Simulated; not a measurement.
ZrO2

The calculation's input:

```
crystal:
  lattice:
    - [5.6494837488, 0.0, 0.0]
    - [0.0, 3.377120489, 0.0]
    - [0.0, 0.0, 6.5846262116]
  atoms:
    - { symbol: Zr, position: [0.7532561279, 0.25, 0.1110261119] }
    - { symbol: Zr, position: [0.2467438721, 0.75, 0.8889738881] }
    - { symbol: Zr, position: [0.2532561279, 0.25, 0.3889738881] }
    - { symbol: Zr, position: [0.7467438721, 0.75, 0.6110261119] }
    - { symbol: O, position: [0.9757016428, 0.75, 0.338857752] }
    - { symbol: O, position: [0.0242983572, 0.25, 0.661142248] }
    - { symbol: O, position: [0.4757016428, 0.75, 0.161142248] }
    - { symbol: O, position: [0.5242983572, 0.25, 0.838857752] }
    - { symbol: O, position: [0.8599453482, 0.75, 0.9254441571] }
    - { symbol: O, position: [0.1400546518, 0.25, 0.0745558429] }
    - { symbol: O, position: [0.3599453482, 0.75, 0.5745558429] }
    - { symbol: O, position: [0.6400546518, 0.25, 0.4254441571] }
basis:
  ecutwfc: 520.0
kpoints:
  mp_grid: { grid: [4, 8, 4] }
hamiltonian:
  xc: pbesol
  pseudopotentials: { kind: paw, paw: { folder: soft_1 } }
scf:
  occupations: { method: gaussian, width: 0.05 }
output:
  forces: true
  stress: true
  eigenvalues: true
  write_density: true
  write_potential: true
  elf: true
  volumetric_format: npy
```

Run with:

```sh
dft run input.yaml --threads 4 --pin off --max-ram 8192MiB --backend cpu --events-out ev --progress --plain --runs-dir out
```

Below, planes, directions and counts refer to the conventional cell (a = 5.65 Å, b = 3.38 Å, c = 6.58 Å, α = 90.00°, β = 90.00°, γ = 90.00°).

Space group Pnma; a point of a scan over the structure, not its minimum; a structure from a database of computed crystals, not necessarily the ambient phase; changed on purpose from its base cell (shift of O9 along [0 0 1], its symmetry partners moved alike: +0.000 A in the relaxed cell; volume per atom at fixed shape 10.4690); computed pressure about −13 GPa in this cell; PAW files of the earlier set (soft_1).

All numbers below come from DFT PBEsol, scalar-relativistic, plane waves, PAW.

In a PAW calculation such maps are meaningful between the atoms, not at the nuclei.

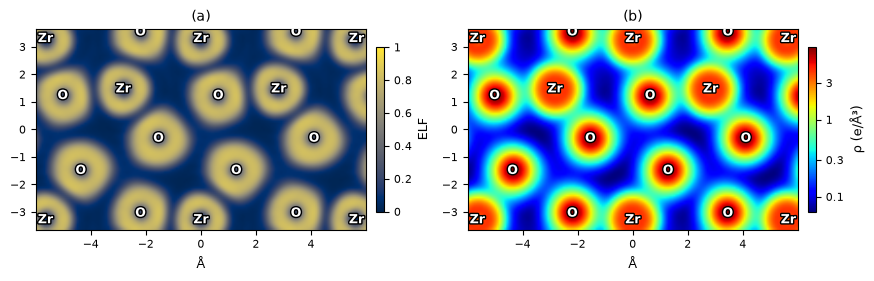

Figure 1. (a) ELF; (b) valence pseudo-density on the (010) plane of the conventional cell.

### Interpret the plot.

Atoms in the plane: Zr and O.
Zr–O (2.17 Å): the density is about 0.58 e/Å³ at the midpoint; the ELF peaks at about 0.85 in the valence shell of O, 0.6 Å from its nucleus, and drops to about 0.20 between the two atoms: no shared electron pair shows on this line.
Zr–O (2.21 Å): ρ at the midpoint is about 0.54 e/Å³; the ELF peaks at about 0.85 in the valence shell of O, 0.6 Å from its nucleus, and drops to about 0.20 between the two atoms: no shared electron pair shows on this line.
Between the atoms the lowest density in this plane is 0.06 e/Å³.
The features right at Zr lie inside the PAW spheres, where the map follows smoothed inner orbitals and isn't to be read closely.

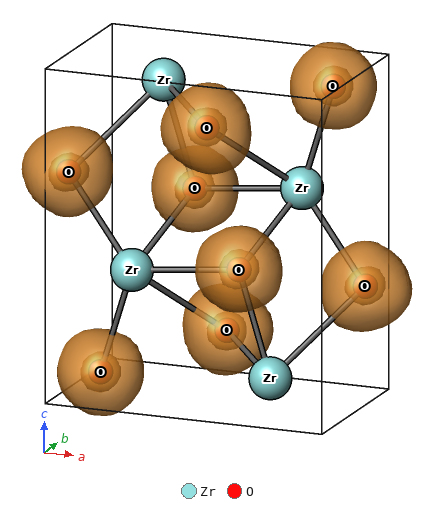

Figure 2. Isosurface of the ELF at 0.7 (orange), seen slightly off an axis. Core shells and regions of very low density are left out. Sticks mark near contacts.

### Where are the electrons localised?

The ELF exceeds this value in eight regions wrapped around O (the valence shell of each), counted in one cell of 12 atoms. Regions shared between cells count once.

### Does the calculation give a band gap?

It is gapped, with a Kohn–Sham gap of 2.7 eV on the k-point mesh, an upper bound to the gap of this method.

Time and hardware: a run of the PBEsol single point behind this (12 atoms in its input) took 18 s (wall time) on 4 threads of Arm Neoverse N1, with a peak memory of 0.74 GiB. The host was shared, and the program was a development build.
